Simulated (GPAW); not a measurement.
**TePb: what the settings do to the optical spectrum**

How far do the settings move the optical read-outs of TePb?

Calculated with GPAW 26.7.0; DFT, LDA, plane-wave PAW (GPAW data sets), scalar-relativistic, RPA, optical limit.

## Step 1: The structure

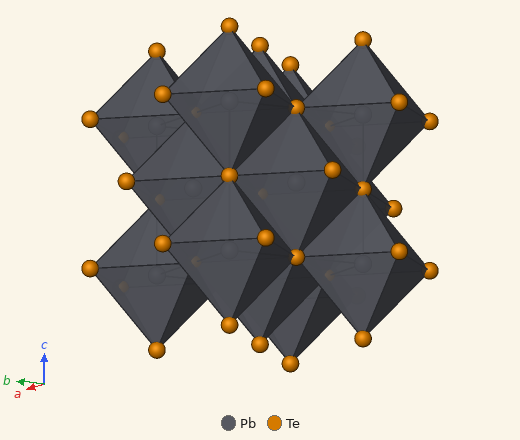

The cell as given, from a free direction (lead dark grey, tellurium orange). This picture shows the conventional cell, with its axes. Some periodic images of atoms are drawn too.

As a file:

```
Pb Te
1.0
     0.00000    3.23100    3.23100
     3.23100    0.00000    3.23100
     3.23100    3.23100    0.00000
Pb Te
1 1
Direct
  0.00000 0.00000 0.00000
  0.50000 0.50000 0.50000
```

## Step 2: Bands for the response

At the fixed density, many empty bands are solved on the mesh of the response, since the spectrum sums over them.

This step: DFT, LDA, plane-wave PAW (GPAW data sets), scalar-relativistic, bands at fixed density (GPAW 26.7.0).

File nscf.py:

```python
from ase.dft.bandgap import bandgap
from gpaw import GPAW, FermiDirac

calc = GPAW('gs.gpw').fixed_density(kpts={'size': (16, 16, 16), 'gamma': True}, nbands=26, convergence={'bands': 20},
                                    occupations=FermiDirac(0.001), txt='nscf.txt')
print('gap (eV)', bandgap(calc, output=None)[0])
print('direct gap (eV)', bandgap(calc, direct=True, output=None)[0])
calc.write('full.gpw', mode='all')
```

Run with:

```bash
> OMP_NUM_THREADS=1 python nscf.py
```

Numbers of over 12 decimals in the logs are rounded to 6 here.

What it wrote:

```text
Diagonalizing LCAO Hamiltonian
Converting LCAO to pw mode
convergence criteria:
- Maximum integral of absolute [eigenst]ate change: 4e-08 eV^2 / valence electron
maximum number of iterations: 150

SCF iterations
|iter     |      energy | eigst |  dens |
|iter:   1||             | +2.67 |       |
|iter:   2||             | +1.01 |       |
|iter:   3||             | -0.28 |       |
[...]
|iter:   7||             | -5.31 |       |
|iter:   8||             | -6.58 |       |
|iter:   9||             | -7.46c|       |
SCF steps: 9
  __  _  _
 | _ |_)|_||  |
 |__||  | ||/\| - 26.7.0

Versions:
  Python: 3.12.14
  ASE:    3.29.0
  Numpy:  2.5.5
  Scipy:  1.18.1
  Libxc:  7.0.0

Input parameters:
  mode=PW(ecut=400.0),
  convergence={'bands': 20},
  gpts=array([24, 24, 24]),
  kpts=MonkhorstPack(size=(16, 16, 16), gamma=True),
  maxiter=150,
  nbands=26,
  occupations=Occupations(name='fermi-dirac', width=0.001, fixmagmom=False),
  parallel={},
  xc=XC(name='LDA')

--- standard output ---
gap (eV) 0.616531
direct gap (eV) 0.616531
```

Run time: 92 s. Hardware: 1 thread of Arm Neoverse V1, shared host; peak memory 0.26 GiB.

This step gave:

| Item | Value |
| --- | --- |
| gap on the k-mesh | 0.6165 eV |
| direct gap on the mesh | 0.6165 eV |

## Step 3: Dielectric function, RPA

Transitions between filled and empty bands, summed over the zone, give the optical response, so mesh, band count and broadening shape it.

The induced potential is part of this response.

This step: DFT, LDA, plane-wave PAW (GPAW data sets), scalar-relativistic, RPA, optical limit (GPAW 26.7.0).

File df.py:

```python
from gpaw.response.df import DielectricFunction

df = DielectricFunction('full.gpw', frequencies={'type': 'nonlinear', 'domega0': 0.03, 'omega2': 8},
                        ecut=50,
                        eta=0.05,
                        nbands=20,
                        txt='df.txt')
for direction in ['x']:
    df.get_dielectric_function(xc='RPA', direction=direction, filename=f'df_{direction}.csv')
```

Run with:

```bash
> OMP_NUM_THREADS=1 python df.py
```

What it wrote:

```text
Using integrator: PointIntegrator
NonLinearFrequencyDescriptor(from 0.000 to 31.689 eV, 401 points)
Nonperiodic BCs:  [False False False]
Using integrator: PointIntegrator
NonLinearFrequencyDescriptor(from 0.000 to 31.689 eV, 401 points)
Nonperiodic BCs:  [False False False]

Calculating chi0 body with:
    Ground state adapter containing:
    Number of spins: 1
    Number of kpoints: 4096
    Number of irreducible kpoints: 145
    Number of completely occupied states: 10
    Number of partially occupied states: 10

    Linear response parametrization:
    q_c: [0.0, 0.0, 0.0]
[...]
Calculating chi0 optical extensions with:
    Ground state adapter containing:
    Number of spins: 1
    Number of kpoints: 4096
    Number of irreducible kpoints: 145
    Number of completely occupied states: 10
    Number of partially occupied states: 10

    Linear response parametrization:
    Number of frequency points: 401
    Planewave cutoff: 50.0
    Number of bands: 20
    Number of planewaves: 59
    Broadening (eta): 0.05
Integrating chi0 head and wings.

Symmetries of q_c:
    Direct symmetries (Uq -> q): 48
    Indirect symmetries (TUq -> q): 0
In total 48 allowed symmetries.

145 groups of equivalent kpoints. 96.4599609375% reduction.

Integral kind: spectral function wings
```

Wall time 17 s (1 thread); peak memory 0.29 GiB.

Numbers from this step:

```
electronic dielectric constant ε∞, mean over x, y and z (by symmetry where fewer were run) : 30.03
```

The Im ε, E ∥ x has structure finer than the step of the table below, so its rows give means over 1 eV, whole bins alone (the curve runs from 0 to 10.4 eV). Peaks (eV: height): 1.7: 89.2.

Sum at mesh points, not converged in k; values under the direct gap are tails of Lorentzian lines. Table of Im ε, E ∥ x by photon energy; means over each step:

| photon energy (eV) | Im ε, E ∥ x |
| --- | --- |
| 1 | 9.39 |
| 2 | 57.2 |
| 3 | 11.8 |
| 4 | 3.80 |
| 5 | 1.83 |
| 6 | 2.72 |
| 7 | 3.58 |
| 8 | 2.18 |
| 9 | 1.39 |

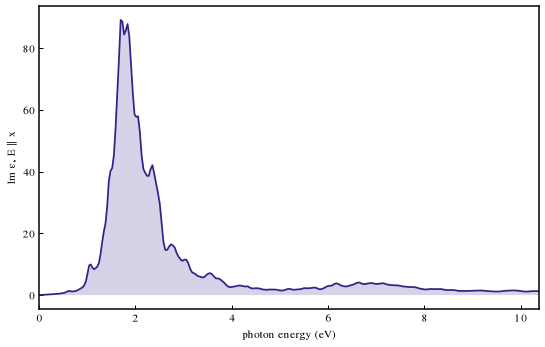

Im ε, E ∥ x, plotted against photon energy.

## Step 4: Scissors of 0.5 eV

A scissors shift moves all empty bands up rigidly, as a cheap stand-in for the quasiparticle correction.

df.py, as its differences from that of step 3:

```diff
@@ -6,2 +6,3 @@
                         nbands=20,
+                        eshift=0.5,
                         txt='df.txt')
```

Run with:

```bash
> OMP_NUM_THREADS=1 python df.py
```

What it wrote:

```text
Using integrator: PointIntegrator
NonLinearFrequencyDescriptor(from 0.000 to 31.689 eV, 401 points)
Nonperiodic BCs:  [False False False]
Using integrator: PointIntegrator
NonLinearFrequencyDescriptor(from 0.000 to 31.689 eV, 401 points)
Nonperiodic BCs:  [False False False]

Calculating chi0 body with:
    Ground state adapter containing:
    Number of spins: 1
    Number of kpoints: 4096
    Number of irreducible kpoints: 145
    Number of completely occupied states: 10
    Number of partially occupied states: 10

    Linear response parametrization:
    q_c: [0.0, 0.0, 0.0]
[...]
Calculating chi0 optical extensions with:
    Ground state adapter containing:
    Number of spins: 1
    Number of kpoints: 4096
    Number of irreducible kpoints: 145
    Number of completely occupied states: 10
    Number of partially occupied states: 10

    Linear response parametrization:
    Number of frequency points: 401
    Planewave cutoff: 50.0
    Number of bands: 20
    Number of planewaves: 59
    Broadening (eta): 0.05
Integrating chi0 head and wings.

Symmetries of q_c:
    Direct symmetries (Uq -> q): 48
    Indirect symmetries (TUq -> q): 0
In total 48 allowed symmetries.

145 groups of equivalent kpoints. 96.4599609375% reduction.

Integral kind: spectral function wings
```

The job ended after 18 s (1 thread; peak memory 0.29 GiB).

Numbers from this step:

| Property | Result |
| --- | --- |
| electronic dielectric constant ε∞, mean over x, y and z (by symmetry where fewer were run) | 24.19 |

The Im ε has structure finer than the step of the table below, so its rows give means over 1 eV, whole bins alone (the curve runs from 0 to 10.4 eV). Peaks (eV: height): base run 1.7: 89.2; scissors of 0.5 eV 2.2: 90.5.

The runs together. Im ε against photon energy; means over each step:

| photon energy (eV) | base run | scissors of 0.5 eV |
| --- | --- | --- |
| 1 | 9.39 | 1.20 |
| 2 | 57.2 | 44.4 |
| 3 | 11.8 | 29.7 |
| 4 | 3.80 | 6.37 |
| 5 | 1.83 | 2.31 |
| 6 | 2.72 | 2.06 |
| 7 | 3.58 | 3.48 |
| 8 | 2.18 | 2.98 |
| 9 | 1.39 | 1.67 |

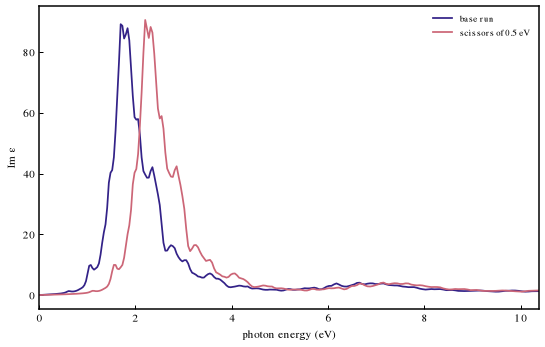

Im ε against photon energy.

ε∞ goes from 30.0 to 24.2, at about the same cost with the bands' step included (this step alone took 18 s, against 17 s).

## Step 5: Fewer bands

Transitions reach only as high as the empty bands summed, and the bands left out also lower the static response.

df.py, as its differences from that of step 4:

```diff
@@ -5,4 +5,3 @@
                         eta=0.05,
-                        nbands=20,
-                        eshift=0.5,
+                        nbands=13,
                         txt='df.txt')
```

Run with:

```bash
> OMP_NUM_THREADS=1 python df.py
```

What it wrote:

```text
Using integrator: PointIntegrator
NonLinearFrequencyDescriptor(from 0.000 to 22.440 eV, 347 points)
Nonperiodic BCs:  [False False False]
Using integrator: PointIntegrator
NonLinearFrequencyDescriptor(from 0.000 to 22.440 eV, 347 points)
Nonperiodic BCs:  [False False False]

Calculating chi0 body with:
    Ground state adapter containing:
    Number of spins: 1
    Number of kpoints: 4096
    Number of irreducible kpoints: 145
    Number of completely occupied states: 10
    Number of partially occupied states: 10

    Linear response parametrization:
    q_c: [0.0, 0.0, 0.0]
[...]
Calculating chi0 optical extensions with:
    Ground state adapter containing:
    Number of spins: 1
    Number of kpoints: 4096
    Number of irreducible kpoints: 145
    Number of completely occupied states: 10
    Number of partially occupied states: 10

    Linear response parametrization:
    Number of frequency points: 347
    Planewave cutoff: 50.0
    Number of bands: 13
    Number of planewaves: 59
    Broadening (eta): 0.05
Integrating chi0 head and wings.

Symmetries of q_c:
    Direct symmetries (Uq -> q): 48
    Indirect symmetries (TUq -> q): 0
In total 48 allowed symmetries.

145 groups of equivalent kpoints. 96.4599609375% reduction.

Integral kind: spectral function wings
```

Run time: 11 s. Hardware: 1 thread; peak memory 0.28 GiB.

This step gave:

* electronic dielectric constant ε∞, mean over x, y and z (by symmetry where fewer were run): 29.59

The runs together. Im ε against photon energy; read off at these points:

| photon energy (eV) | base run | fewer bands |
| --- | --- | --- |
| 0.00 | 0 | 0 |
| 0.50 | 0.640 | 0.640 |
| 1.00 | 6.28 | 6.27 |
| 1.50 | 40.6 | 40.5 |
| 1.70 | 89.1 | 88.6 |
| 2.00 | 58.2 | 58.3 |
| 2.50 | 30.4 | 31.1 |
| 3.00 | 11.3 | - |
| 3.50 | 6.77 | - |
| 4.00 | 2.63 | - |
| 4.50 | 2.21 | - |
| 5.00 | 1.52 | - |
| 5.50 | 2.20 | - |
| 6.00 | 2.90 | - |
| 6.50 | 3.29 | - |
| 7.00 | 3.63 | - |
| 7.50 | 2.99 | - |
| 8.00 | 1.86 | - |
| 8.50 | 1.62 | - |
| 9.00 | 1.40 | - |
| 9.50 | 1.13 | - |
| 10.00 | 1.29 | - |

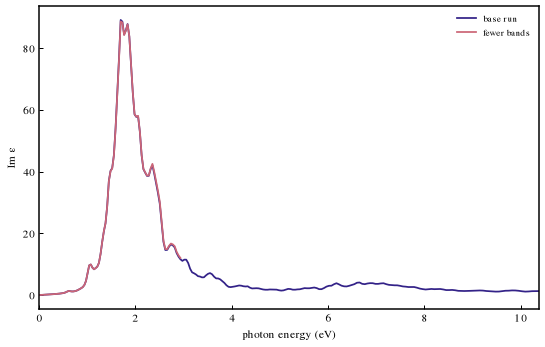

Im ε against photon energy.

ε∞ goes from 30.0 to 29.6, at about the same cost with the bands' step included (this step alone took 11 s, against 17 s).

The Im ε (base run) has its highest peak at 1.70 eV. 

## Step 6: Another setting tried

In this try the input is made faulty on purpose, to show what that does.

df.py, as its differences from that of step 5:

```diff
@@ -5,3 +5,3 @@
                         eta=0.05,
-                        nbands=13,
+                        nbands=11,
                         txt='df.txt')
```

Run with:

```bash
> OMP_NUM_THREADS=1 python df.py
```

What it wrote:

```text
Using integrator: PointIntegrator
NonLinearFrequencyDescriptor(from 0.000 to 20.694 eV, 334 points)
Nonperiodic BCs:  [False False False]
Using integrator: PointIntegrator
NonLinearFrequencyDescriptor(from 0.000 to 20.694 eV, 334 points)
Nonperiodic BCs:  [False False False]

Calculating chi0 body with:
    Ground state adapter containing:
    Number of spins: 1
    Number of kpoints: 4096
    Number of irreducible kpoints: 145
    Number of completely occupied states: 10
    Number of partially occupied states: 10

    Linear response parametrization:
    q_c: [0.0, 0.0, 0.0]
    Number of frequency points: 334
    Planewave cutoff: 50.0
    Number of bands: 11
    Number of planewaves: 59
    Broadening (eta): 0.05

Integrating chi0 body.

Symmetries of q_c:
    Direct symmetries (Uq -> q): 48
    Indirect symmetries (TUq -> q): 0
In total 48 allowed symmetries.

145 groups of equivalent kpoints. 96.4599609375% reduction.

Integral kind: spectral function

Calculating chi0 optical extensions with:
    Ground state adapter containing:
    Number of spins: 1
    Number of kpoints: 4096
    Number of irreducible kpoints: 145
    Number of completely occupied states: 10
    Number of partially occupied states: 10

    Linear response parametrization:
    Number of frequency points: 334
    Planewave cutoff: 50.0
    Number of bands: 11
    Number of planewaves: 59
    Broadening (eta): 0.05
Integrating chi0 head and wings.

Symmetries of q_c:
    Direct symmetries (Uq -> q): 48
    Indirect symmetries (TUq -> q): 0
In total 48 allowed symmetries.

145 groups of equivalent kpoints. 96.4599609375% reduction.

Integral kind: spectral function wings
```

Elapsed: 8.7 s, on 1 thread; peak memory 0.28 GiB.

The run finished. A setting was moved off its sound value on purpose, so it serves as a test and not as the result.

The fault put into the input: too few bands in the response.

The cure is to go back to the base run's input.

ε∞ goes from 30.0 to 23.4, at about the same cost with the bands' step included (this step alone took 8.7 s, against 17 s).

The Im ε has structure finer than the step of the table below, so its rows give means over 1 eV, whole bins alone (the curve runs from 0 to 10.4 eV). Peaks (eV: height): sound run 1.7: 89.2; this run 1.8: 81.0.

The runs together. Table of Im ε by photon energy; means over each step:

| photon energy (eV) | sound run | this run |
| --- | --- | --- |
| 1 | 9.39 | 7.08 |
| 2 | 57.2 | 47.8 |
| 3 | 11.8 | 7.94 |
| 4 | 3.80 | 1.83 |
| 5 | 1.83 | 0.564 |
| 6 | 2.72 | 1.29 |
| 7 | 3.58 | 0.222 |
| 8 | 2.18 | 0.0636 |
| 9 | 1.39 | 0.191 |

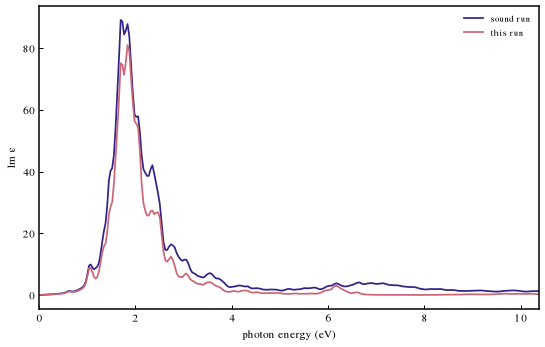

Im ε against photon energy.

## Step 7: Tetrahedron sum

Tetrahedron integration interpolates energies linearly between mesh points.

df.py, as its differences from that of step 6:

```diff
@@ -5,3 +5,4 @@
                         eta=0.05,
-                        nbands=11,
+                        nbands=20,
+                        integrationmode='tetrahedron integration',
                         txt='df.txt')
```

Run with:

```bash
> OMP_NUM_THREADS=1 python df.py
```

What it wrote:

```text
Using integrator: TetrahedronIntegrator
NonLinearFrequencyDescriptor(from 0.000 to 31.689 eV, 401 points)
Nonperiodic BCs:  [False False False]
Using integrator: TetrahedronIntegrator
NonLinearFrequencyDescriptor(from 0.000 to 31.689 eV, 401 points)
Nonperiodic BCs:  [False False False]

Calculating chi0 body with:
    Ground state adapter containing:
    Number of spins: 1
    Number of kpoints: 4096
    Number of irreducible kpoints: 145
    Number of completely occupied states: 10
    Number of partially occupied states: 10

    Linear response parametrization:
[...]
Calculating chi0 optical extensions with:
    Ground state adapter containing:
    Number of spins: 1
    Number of kpoints: 4096
    Number of irreducible kpoints: 145
    Number of completely occupied states: 10
    Number of partially occupied states: 10

    Linear response parametrization:
    Number of frequency points: 401
    Planewave cutoff: 50.0
    Number of bands: 20
    Number of planewaves: 59
    Broadening (eta): 0.05
Integrating chi0 head and wings.

Symmetries of q_c:
    Direct symmetries (Uq -> q): 48
    Indirect symmetries (TUq -> q): 0
In total 48 allowed symmetries.

145 groups of equivalent kpoints. 96.4599609375% reduction.
```

Elapsed: 20 s, on 1 thread; peak memory 0.3 GiB.

This step gave:

* electronic dielectric constant ε∞, mean over x, y and z (by symmetry where fewer were run): 28.33

The tetrahedron sum gives smoother curves; where it departs from the point sum, at least one of the two isn't converged on this mesh.

The runs together. The Im ε by photon energy; read off at these points:

| photon energy (eV) | base run | tetrahedron sum |
| --- | --- | --- |
| 0.00 | 0 | 0 |
| 0.50 | 0.640 | 0.418 |
| 1.00 | 6.28 | 2.83 |
| 1.50 | 40.6 | 22.7 |
| 1.70 | 89.1 | 47.0 |
| 2.00 | 58.2 | 75.3 |
| 2.50 | 30.4 | 37.7 |
| 3.00 | 11.3 | 17.2 |
| 3.50 | 6.77 | 8.15 |
| 4.00 | 2.63 | 4.47 |
| 4.50 | 2.21 | 2.80 |
| 5.00 | 1.52 | 2.03 |
| 5.50 | 2.20 | 2.41 |
| 6.00 | 2.90 | 2.81 |
| 6.50 | 3.29 | 3.21 |
| 7.00 | 3.63 | 3.62 |
| 7.50 | 2.99 | 2.95 |
| 8.00 | 1.86 | 2.12 |
| 8.50 | 1.62 | 1.69 |
| 9.00 | 1.40 | 1.41 |
| 9.50 | 1.13 | 1.31 |
| 10.00 | 1.29 | 1.33 |

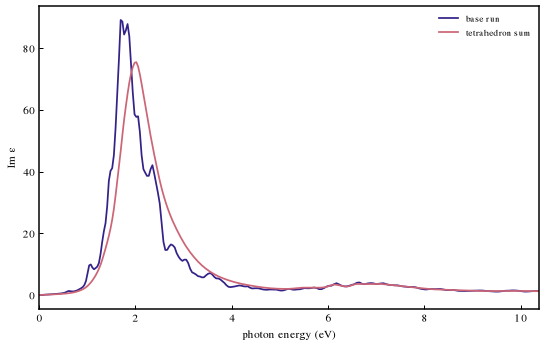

Im ε, plotted against photon energy.

ε∞ goes from 30.0 to 28.3, at about the same cost with the bands' step included (this step alone took 20 s, against 17 s).

## Step 8: Local-field cutoff, 20 eV

The size of the dielectric matrix is changed.

File df.py:

```python
from gpaw.response.df import DielectricFunction

df = DielectricFunction('full.gpw', frequencies={'type': 'nonlinear', 'domega0': 0.03, 'omega2': 8},
                        ecut=20,
                        eta=0.05,
                        nbands=20,
                        txt='df.txt')
for direction in ['x']:
    df.get_dielectric_function(xc='RPA', direction=direction, filename=f'df_{direction}.csv')
```

Run with:

```bash
> OMP_NUM_THREADS=1 python df.py
```

What it wrote:

```text
Using integrator: PointIntegrator
NonLinearFrequencyDescriptor(from 0.000 to 31.689 eV, 401 points)
Nonperiodic BCs:  [False False False]
Using integrator: PointIntegrator
NonLinearFrequencyDescriptor(from 0.000 to 31.689 eV, 401 points)
Nonperiodic BCs:  [False False False]

Calculating chi0 body with:
    Ground state adapter containing:
    Number of spins: 1
    Number of kpoints: 4096
    Number of irreducible kpoints: 145
    Number of completely occupied states: 10
    Number of partially occupied states: 10

    Linear response parametrization:
    q_c: [0.0, 0.0, 0.0]
[...]
Calculating chi0 optical extensions with:
    Ground state adapter containing:
    Number of spins: 1
    Number of kpoints: 4096
    Number of irreducible kpoints: 145
    Number of completely occupied states: 10
    Number of partially occupied states: 10

    Linear response parametrization:
    Number of frequency points: 401
    Planewave cutoff: 20.0
    Number of bands: 20
    Number of planewaves: 15
    Broadening (eta): 0.05
Integrating chi0 head and wings.

Symmetries of q_c:
    Direct symmetries (Uq -> q): 48
    Indirect symmetries (TUq -> q): 0
In total 48 allowed symmetries.

145 groups of equivalent kpoints. 96.4599609375% reduction.

Integral kind: spectral function wings
```

The job ended after 16 s (1 thread; peak memory 0.24 GiB).

Numbers from this step:

- electronic dielectric constant ε∞, mean over x, y and z (by symmetry where fewer were run): 31.33

The local-field cutoff is low, so local fields may not be converged.

The Im ε has structure finer than the step of the table below, so its rows give means over 1 eV, whole bins alone (the curve runs from 0 to 10.4 eV). Peaks (eV: height): base run 1.7: 89.2; local-field cutoff, 20 eV 1.7: 100.

The runs together. Table of Im ε by photon energy; means over each step:

| photon energy (eV) | base run | local-field cutoff, 20 eV |
| --- | --- | --- |
| 1 | 9.39 | 10.6 |
| 2 | 57.2 | 59.5 |
| 3 | 11.8 | 11.0 |
| 4 | 3.80 | 3.46 |
| 5 | 1.83 | 1.73 |
| 6 | 2.72 | 2.72 |
| 7 | 3.58 | 3.59 |
| 8 | 2.18 | 2.16 |
| 9 | 1.39 | 1.39 |

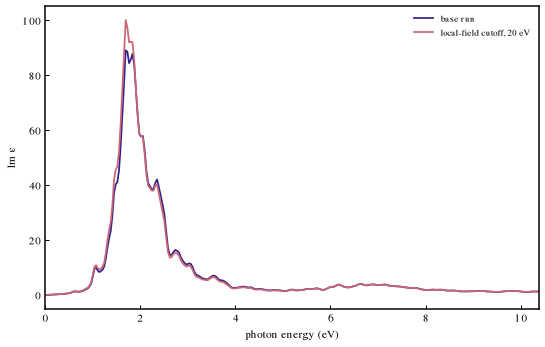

Im ε against photon energy.

ε∞ goes from 30.0 to 31.3, at about the same cost with the bands' step included (this step alone took 16 s, against 17 s).

## Step 9: Runs side by side

Missteps, static runs and runs along another axis are left out of this table.

Times include the step that made the bands; memory is that of the last step alone.

Times are for 1 thread of Arm Neoverse V1, shared host. Results by setting:

| no. | run | electronic dielectric constant ε∞, mean over x, y and z (by symmetry where fewer were run) | time | memory (GiB) |
| --- | --- | --- | --- | --- |
| 1 | dielectric function, RPA | 30.03 | 1.8 min | 0.29 |
| 2 | scissors of 0.5 eV | 24.19 | 1.8 min | 0.29 |
| 3 | fewer bands | 29.59 | 1.7 min | 0.28 |
| 4 | tetrahedron sum | 28.33 | 1.9 min | 0.3 |
| 5 | local-field cutoff, 20 eV | 31.33 | 1.8 min | 0.24 |

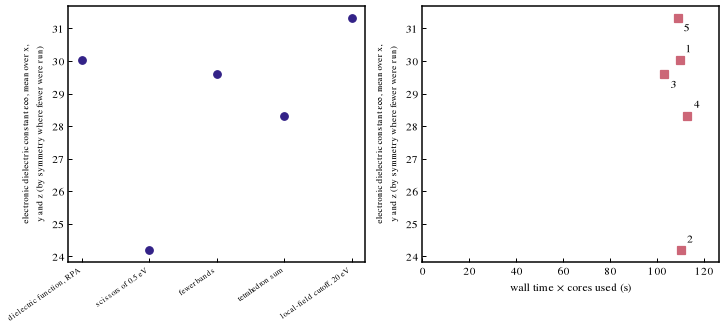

The series as plots; the last panel sets the first result against cost, with the runs numbered as in the table.

## Step 10: Summary of results

- electronic dielectric constant ε∞, mean over x, y and z (by symmetry where fewer were run) (RPA): 30.0

ε∞, missteps apart, moves most in “scissors of 0.5 eV” (-19 %), “tetrahedron sum” (-6 %) and “local-field cutoff, 20 eV” (+4 %). On the mesh the gap is 0.62 eV and the least direct gap 0.62 eV. Across the runs of step 9 the electronic dielectric constant ε∞, mean over x, y and z (by symmetry where fewer were run) runs from 24.2 (scissors of 0.5 eV) to 31.3 (local-field cutoff, 20 eV). Excitons and phonon-assisted transitions are missing; LDA gaps are as a rule too small, which pulls the onset down and ε∞ up, while the missing spin-orbit coupling works the other way with such heavy atoms. Spin-orbit coupling is left out although heavy atoms are present. The curves end at 10 eV, about where the summed bands run out. In the base run the sum runs over mesh points 0.11 Å⁻¹ apart with no interpolation, so peaks are partly noise of the mesh; over so small a direct gap single mesh points weigh heavily, so ε∞, n and their changes from run to run can be far off.

[Machine, clock and banner lines and Python warnings are left out of the logs.]

[Logs are printed without paths, hosts, clocks, repeated set-up lines and the standing remarks that a program may print on its own settings, such as how far it seeks lower states.]

[Hosts, paths, dates, database ids (printed as entryN), source tags and the programs' standing remarks are cut or masked in the printed files.]
